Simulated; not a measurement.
# Vibrational modes of NaHO

NaHO in the trigonal space group R3m. Drawn are two of the zone-centre modes. The arrows give direction and relative size of each atom's displacement. Modes computed with PBEsol by linear response (a plane-wave cutoff of 420 eV and 9 × 9 × 9 k-points).

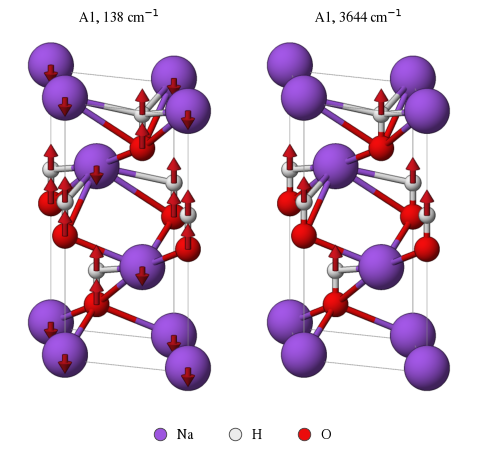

- The A1 mode at 138 cm⁻¹: O has 54 % of the kinetic energy.
- The A1 mode at 3644 cm⁻¹: H has 94 % of the kinetic energy.
- For polar vibrations these are the transverse frequencies; the longitudinal partner, which the crystal's own electric field lifts, lies higher.

Whether NaHO takes this structure at room conditions isn't tested here.

The run (DFPT phonons, PBEsol, NaHO, 3 atoms, k-mesh 9×9×9, cutoff 420 eV) took 12 s on 4 threads of Arm Neoverse V2, shared host.
